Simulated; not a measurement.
# Optical absorption of BaO by LDA, r²SCAN and PBE

BaO, cubic, space group Fm3̄m (No. 225), a = 5.500 Å. The same cell was run with LDA, r²SCAN and PBE on 8 × 8 × 8 k-points, for independent particles. The plot shows ε₂.

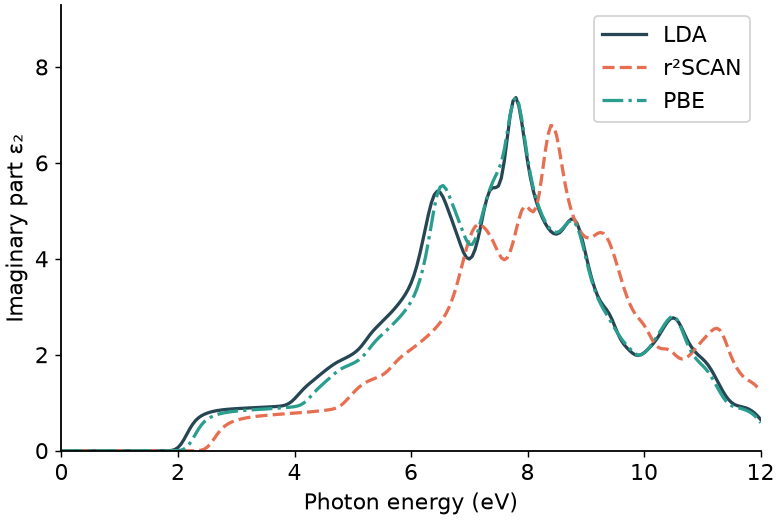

| functional | smallest vertical gap (eV) | ε∞ | one peak of ε₂ (eV) |
| --- | --- | --- | --- |
| LDA | 1.83 | 4.53 | 7.8 |
| r²SCAN | 2.29 | 4.01 | 8.4 |
| PBE | 1.97 | 4.40 | 7.8 |

r²SCAN opens the widest vertical gap, 2.29 eV, 0.46 eV more than LDA, and has the lowest ε∞. Moved up by 0.65 eV, the curve of LDA stays within 10 % of the tallest peak from that of r²SCAN. Small bumps can be left over from the k-mesh. The attraction between electron and hole is left out; it would move strength to lower energies. Local fields are left out. All of these functionals as a rule give too small a gap.

Unless a measurement is named, the values are calculated.

Run times and hardware (SCF and optical response, BaO, 2 atoms, k-mesh 7×7×7, dense mesh 8×8×8), all on 4 threads of Intel Xeon Platinum 8375C at 2.90GHz (Ice Lake), shared host:

| level | cutoff | wall time |
| --- | --- | --- |
| PBE | 420 eV | 3.3 s |
| LDA | 420 eV | 3.2 s |
| r2SCAN | 500 eV | 5.4 s |
